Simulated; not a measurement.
# The interstitial Cu_i (void) in MgO (Fm-3m) at charge 0, part 2 of 2

How does the lattice of MgO (Fm-3m) respond to Cu_i (void) at charge 0, and which states lie at the filling edge? The model is a cell of 54 host atoms with 1 Cu put in.

Plane-wave PAW DFT, r2SCAN; relaxation and single points of a defect supercell.

So far: The structure; Relaxing the atoms, r2SCAN.

### 3. Levels and charges at this geometry

Level of this step: plane-wave PAW DFT, r2SCAN; single point of a neutral defect supercell on the structure relaxed with r2SCAN; PAW set soft_1.

The relaxed structure is kept and the sampling changed to a 2×2×2 shifted mesh. This run also reports how far each state near the gap is spread, and the spin density at the nuclei.

The sampling is now a 2×2×2 shifted mesh.

q0_M1.point/input.yaml

```yaml
crystal:
  checkpoint: "../q0_M1.relax.run"
  host: checkpoint
basis:
  ecutwfc: 500
  xc_grid: 2
hamiltonian:
  xc: r2scan
  pseudopotentials: { kind: paw, paw: { folder: soft_1 } }
kpoints:
  mp_grid: { grid: [2, 2, 2], shift: [0.5, 0.5, 0.5] }
magnetization:
  spin_polarized: true
  initial_magnetization: 1
  spin_locking: { lock_magnetization: hard }
scf:
  occupations: { method: fermi_dirac, width: 0.01 }
  max_iter: 80
output:
  forces: true
  eigenvalues: true
  charged_corrections:
    epsilon: 3.24
    static_epsilon: 10.37
    defect_position: [0.25, 0.25, 0.916667]
  eigenstates: { localisation: true }
  populations: true
  efg: {}
  band_densities: [{ bands: [v1, v1] }, { bands: [c1, c1] }]
  write_density: true
  write_potential: true
  volumetric_format: npy
checkpoint:
  read: "../q0_M1.relax.run"
  write: "../q0_M1.point.run"
  compress: false
  write_wavefunctions: false
  write_every: 100000
```

Run with:

```sh
> dft run input.yaml --threads 4 --pin off --max-ram 7536MiB --backend cpu --events-out ev --progress --plain --runs-dir out
```

Numbers of over 12 decimals in the logs are rounded to 6 here.

Log:

```text
[...]
crystal.checkpoint: the structure is that of <dir>, a `relax` run, at its step 6: its result, under r2scan at a charge of 0 e; 55 atoms read, 0 with a starting moment; crystal.structure_sha256 for this input is
[...]
Crystal: 55 atoms, lattice volume = 502.776 Å³
Basis set: ecut = 500 eV, 12675 PW (Γ), exchange–correlation on 144×144×144 points (8 copies of the dense FFT grid, shifted against one another)
Bands: 281, of which v1, the nominal top of the filled ones, is band 226 counted from 1 (225 counted from 0)
Symmetry: 1 space group operations
[...]
k-points: 4 of 8 (time reversal used)
[...]
Stability of the state it starts from, as read at its close in the collinear treatment: not read, because the mixer in use, unlike msr1, does not test its closes by its own steps (another_mixer); its run was given moments
Starting moments: Σ|m| = 1 μB on 55 of 55 sites; this step starts from the density that it was given
[...]
SCF iter  12: F=-74075.320672 eV  HF=-74075.320672 eV  |F-HF|=1.79e-8  |Δ(HF+E_count)|=   1.66e-8  Δρ=8.75e-7 (↑8.42e-7 ↓8.75e-7)  dr2=4.93e-9  dr2_τ=7.44e-11  dr2_m=6.97e-11  M=1.000 μB ∫|m|=1.091 μB  ethr=4.92e-12  ⟨swp⟩=6.1  Hψ=10403  notcnv=0
SCF 1 converged in 12 iterations: F = -74075.320672 eV  dr2 = 4.93e-9
[...]
this state was not tested for a lower state beside it, because the mixer in use, unlike msr1, does not test its closes by its own steps (another_mixer; see scf.mixing.algorithm and scf.lower_state_search)
SCF converged after 12 iterations
Magnetization: 1.0000 μB (226.0000 up, 225.0000 down)
Absolute magnetization: 1.1095 μB (∫|ρ↑−ρ↓|, with the PAW one-centre terms)
[...]
Per-site moments (μB) at R_I (Å): [(0.00253002, 0.833535), (0.059129, 0.819203), (0.00233272, 0.835448), [... 52 left out ...]
Free energy (F): -74075.320672 eV
[...]
Internal energy: -74075.320672 eV  (E = F + TS)
E sigma→0 (E₀):  -74075.320672 eV
Fermi energy:    14.128460 (↑ 14.817143, ↓ 11.868196) eV
[...]
--- Forces (eV/Å), atoms counted from 1 ---
  atom   1  Mg     0.00984707     0.00662492     0.11660112
  atom   2  O      0.27344385     0.27519549    -0.28710282
  atom   3  Mg    -0.01290241    -0.01570408     0.11307333
  [... 2 atoms left out ...]
  atom   6  O     -0.27779677    -0.27335415    -0.28228828
  atom   7  Mg    -0.09788448     0.08818762     0.08294948
  [... 4 atoms left out ...]
  atom  12  O      0.28006517    -0.28816842     0.27798289
  [... 6 atoms left out ...]
  atom  19  Mg     0.08905539    -0.09732670     0.08405621
  [... 4 atoms left out ...]
  atom  24  O     -0.28765802     0.27898976     0.27550526
  atom  25  Mg    -0.08521797    -0.08185066    -0.08832961
  [... 3 atoms left out ...]
  atom  29  Mg     0.08418318     0.08543322    -0.09720575
  [... 25 atoms left out ...]
  atom  55  Cu     0.01382279     0.00769154     0.02563423
  max |Σ_I F_I| component: 1.70e-2 eV/Å
--- PAW observables at the nuclei: V_zz in 10²¹ V/m², potentials from the cell's mean, atoms counted from 1 ---
  [... 2 lines on atoms farther from the defect left out ...]
  atom   2  O  V_zz =    +2.014200   η = 0.0178   by run symmetry: allowed
            electrostatic potential = -625.125564 V   contact ρ = 2155.483259 e/Å³   contact ρ_s (e/Å³): all electrons +2.345803, valence +2.344249
  atom   3  Mg V_zz =    -0.827366   η = 0.1512   by run symmetry: allowed
[...]
atom   6  O  V_zz =    +2.104523   η = 0.0042   by run symmetry: allowed
[...]
atom   7  Mg V_zz =    +0.036419   η = 0.4130   by run symmetry: allowed
[...]
atom  12  O  V_zz =    +1.996621   η = 0.0139   by run symmetry: allowed
[...]
atom  19  Mg V_zz =    +0.040072   η = 0.3027   by run symmetry: allowed
[...]
atom  24  O  V_zz =    +2.002629   η = 0.0175   by run symmetry: allowed
[...]
atom  25  Mg V_zz =    +0.023551   η = 0.2178   by run symmetry: allowed
[...]
atom  29  Mg V_zz =    +0.029371   η = 0.7586   by run symmetry: allowed
[...]
atom  55  Cu V_zz =    -0.533231   η = 0.6814   by run symmetry: allowed
[...]
--- Band table (eV; the first three rows and the last of 8) ---
[...]
[... further k-points left out ...]
--- Löwdin populations: 55 sites ---
  site symbol       q [e]    m [muB]
     0     Mg      8.4428     0.0104
     1      O      7.3774     0.0592
     2     Mg      8.4419     0.0092
  [... 2 atoms left out ...]
     5      O      7.3763     0.0604
     6     Mg      8.4922     0.0413
  [... 4 atoms left out ...]
    11      O      7.3781     0.0573
  [... 6 atoms left out ...]
    18     Mg      8.4931     0.0419
  [... 4 atoms left out ...]
    23      O      7.3778     0.0581
    24     Mg      8.4906     0.0406
  [... 3 atoms left out ...]
    28     Mg      8.4911     0.0404
  [... 25 atoms left out ...]
    54     Cu     18.5763     0.2148
  spilling = 0.008588 (of n_electrons = 451.000000)
--- Band densities, each state counted as filled ---
  window                                       electrons  max residual (eV)  cut levels
  bands: [v1, v1]                    1.000000 + 1.000000             7.5e-5           0
  bands: [c1, c1]                    1.000000 + 1.000000             7.8e-5           0
```

It took 2.5 min on 4 threads of Intel Xeon 6975P-C (Granite Rapids), shared host; peak memory 4.1 GiB; 9.2 min of CPU time.

In the SCF lines HF is the Harris–Foulkes energy and dr2 the Hartree energy of the density residual, in eV; the loop may stop once dr2 is under the threshold and the program's other checks hold. Hψ counts applications of the Hamiltonian.

Under r2SCAN at a 2×2×2 shifted mesh the largest force component on this structure is 0.29 eV/Å, so it isn't at rest in these settings.

States next to the filling edge at the first k-point, on the run's own zero (eigenstates.tsv). The participation number counts the atoms that a state is spread over, of 55; bands count from 0.

| spin | band | energy (eV) | occupation | participation | largest share on | share |
| --- | --- | --- | --- | --- | --- | --- |
| down | 219 | 7.903 | 1.00 | 25.5 | O4 | 0.07 |
| down | 220 | 9.273 | 1.00 | 1.8 | Cu55 | 0.74 |
| down | 221 | 9.275 | 1.00 | 1.8 | Cu55 | 0.74 |
| down | 222 | 9.721 | 1.00 | 2.3 | Cu55 | 0.64 |
| down | 223 | 9.786 | 1.00 | 2.5 | Cu55 | 0.61 |
| down | 224 | 9.793 | 1.00 | 2.5 | Cu55 | 0.61 |
| down | 225 | 13.939 | 0.00 | 43.6 | Cu55 | 0.06 |
| down | 226 | 15.578 | 0.00 | 29.0 | Cu55 | 0.11 |
| down | 227 | 16.323 | 0.00 | 49.3 | O6 | 0.04 |
| down | 228 | 16.688 | 0.00 | 39.5 | O12 | 0.06 |
| down | 229 | 16.697 | 0.00 | 40.1 | O2 | 0.06 |
| up | 220 | 9.229 | 1.00 | 1.8 | Cu55 | 0.74 |
| up | 221 | 9.231 | 1.00 | 1.8 | Cu55 | 0.74 |
| up | 222 | 9.605 | 1.00 | 2.3 | Cu55 | 0.65 |
| up | 223 | 9.670 | 1.00 | 2.5 | Cu55 | 0.62 |
| up | 224 | 9.676 | 1.00 | 2.5 | Cu55 | 0.62 |
| up | 225 | 13.703 | 1.00 | 32.5 | Cu55 | 0.09 |
| up | 226 | 15.306 | 0.00 | 31.5 | Cu55 | 0.11 |
| up | 227 | 16.210 | 0.00 | 48.3 | O6 | 0.05 |
| up | 228 | 16.542 | 0.00 | 33.4 | O12 | 0.07 |
| up | 229 | 16.553 | 0.00 | 34.1 | O2 | 0.07 |
| up | 230 | 16.769 | 0.00 | 49.5 | O6 | 0.04 |

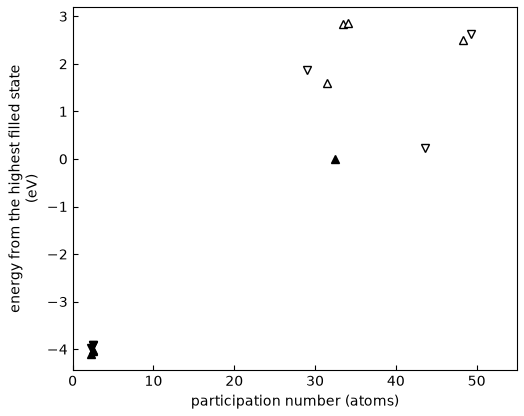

States next to the filling edge at the first k-point: energy against spread. Filled marks are occupied, open marks empty; triangles up and down are the spins.

Valence electrons by atom (Löwdin), nearest atoms first, with the excess over far atoms of the same element, which can also hold differences between inequivalent host sites (the log counts sites from 0):

| atom | distance from the centre (Å) | electrons | excess |
| --- | --- | --- | --- |
| Cu55 | 0.02 | 18.576 | - |
| O2 | 1.98 | 7.377 | -0.053 |
| O24 | 1.98 | 7.378 | -0.053 |
| O12 | 1.98 | 7.378 | -0.053 |
| O6 | 2.00 | 7.376 | -0.054 |
| Mg25 | 2.15 | 8.491 | 0.050 |
| Mg19 | 2.16 | 8.493 | 0.053 |
| Mg7 | 2.16 | 8.492 | 0.052 |

The largest moments in the atoms' spheres: O6 0.06, O2 0.06, O24 0.06, O12 0.06, Mg19 0.01, Mg7 0.01 μB.

Isotropic hyperfine couplings from the contact spin densities (Fermi contact term with core polarisation, no dipolar part), the largest:

| atom | isotope | distance from the centre (Å) | contact spin density (e/Å³) | A (MHz) |
| --- | --- | --- | --- | --- |
| Cu55 | 63Cu | 0.02 | 14.3 | 2508.7 |
| O6 | 17O | 2.00 | 2.44 | -219.5 |
| O2 | 17O | 1.98 | 2.35 | -210.7 |
| O24 | 17O | 1.98 | 2.32 | -208.6 |
| O12 | 17O | 1.98 | 2.31 | -207.1 |
| Mg19 | 25Mg | 2.16 | 1.18 | -47.9 |
| Mg7 | 25Mg | 2.16 | 1.17 | -47.4 |
| Mg25 | 25Mg | 2.15 | 1.16 | -47.2 |
| Mg29 | 25Mg | 2.16 | 1.15 | -46.8 |
| O20 | 17O | 3.53 | 0.447 | -40.2 |

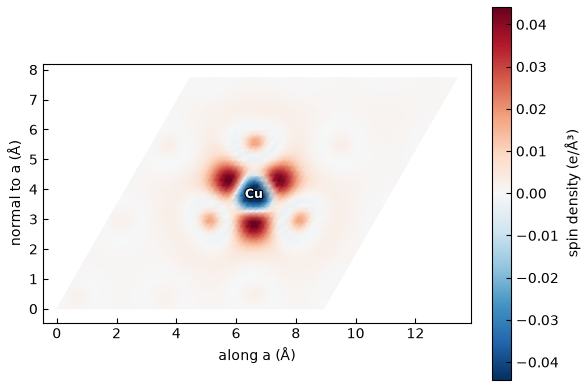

Spin density in the ac plane at fractional y = 0.250, through the centre, with atoms of Cu within 0.45 Å of it.

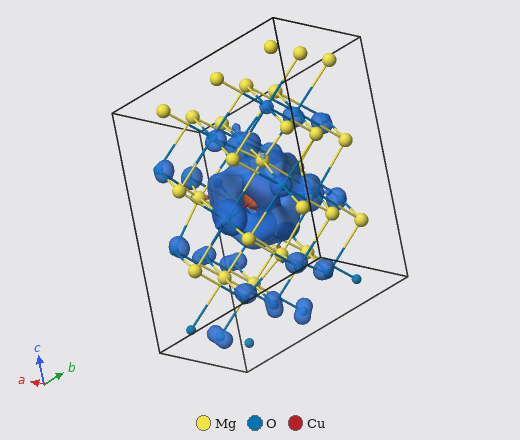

Surfaces of spin density = ±0.011 e/Å³, which hold about 50 % of the integral of its size. The two colours are the two signs. Bonds to atoms that aren't drawn are left out.

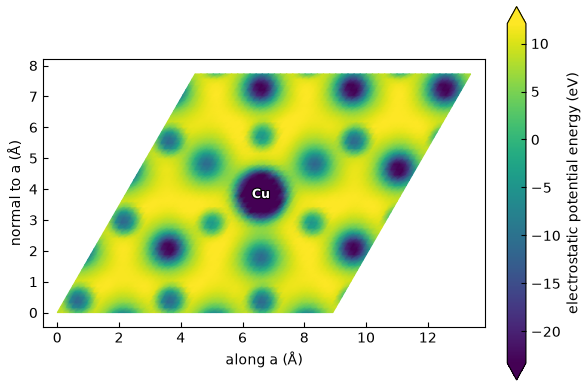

Electrostatic potential energy in the ac plane at fractional y = 0.250, through the centre, with atoms of Cu within 0.45 Å of it. With pseudopotentials it is smooth inside the atoms' cores, unlike the true potential.

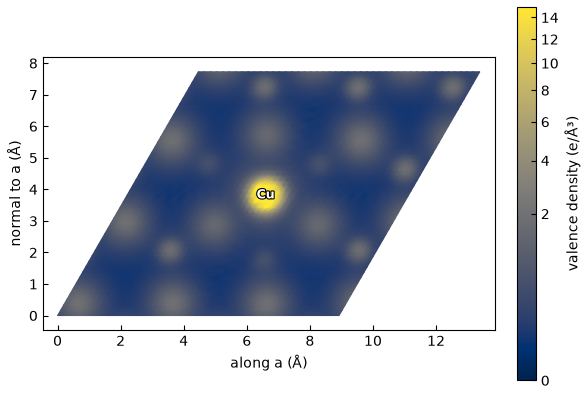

Valence density in the ac plane at fractional y = 0.250, through the centre, with atoms of Cu within 0.45 Å of it. It is the smooth field of the valence electrons, not physical close to the nuclei. The colour scale is stretched toward low values.

From the caveats of place-levels on the r2SCAN run of this state at a 2×2×2 shifted mesh, each cut to its opening words:

- charge 0 (1 μB): a band-filling correction moves a carrier to the host's band edge, which changes its energy by -0.105 eV
- charge 0 (1 μB): its moments are held at its close (magnetization.spin_locking), by a field of 0.189 eV a Bohr magneton, and its energy and levels are of the state that this [...]
- charge 0 (1 μB): flagged: stability check not made

### 4. Summary of results

| Quantity | Value |
| --- | --- |
| charge | 0 |
| total moment | 1.00 μB, locked in the input |
| energy gained in the first finished relaxation of this state as set up | 8.59 eV, from the start as set up |
| largest displacement from the places given at the start | 0.34 Å |
| neighbours of Cu55 | O 1.98, O 1.99, O 1.99, O 1.99, Mg 2.15, Mg 2.16, Mg 2.16, Mg 2.16 Å |
| states at the filling edge | highest filled above lowest empty |

**Reading.** At charge 0 the cell relaxes by 8.59 eV from its start (a figure that depends in part on that start) in its first finished relaxation; after the last one (r2SCAN) atoms stand up to 0.34 Å from the places given at the start. place-levels (r2SCAN) holds charge 0 at 1 μB, and puts (+1/0) at 5.72 eV (with band filling) above the valence top, with a gap of 5.68 eV. The energy fell by 8.589 eV from the randomly displaced start; against the sites as typed, Mg19 ends farthest off, by 0.34 Å, once the mean shift is taken out. Under r2SCAN at a 2×2×2 shifted mesh, the highest filled level lies above the lowest empty one, over k-points or spin channels, under a smearing of 0.01 eV. Under r2SCAN at a 2×2×2 shifted mesh, the place-levels run that reads this state adds a band-filling term of -0.10 eV, which it does where it finds carriers beyond a band edge of the host. Under r2SCAN the spin or a carrier reads as spread out; as far as it is, those hyperfine couplings shrink as the cell grows and aren't those of a centre alone. Keep in mind: the images are only 8.9 Å apart; r2SCAN makes the gap too small and tends to spread out bound carriers; force components of up to 0.29 eV/Å remain in a run at the final settings.

[Logs are printed without paths, hosts, clocks, repeated set-up lines and the standing remarks that a program may print on its own settings, such as how far it seeks lower states.]

[Hosts, paths, dates, database ids (printed as entryN), source tags and the programs' standing remarks are cut or masked in the printed files.]

[A defect's name tells the site on which it was built; relaxed atoms can leave that site.]

[For some hosts the program warned that the k-mesh of the response run may be too coarse for force constants and the static dielectric constant; such warnings are not shown here.]
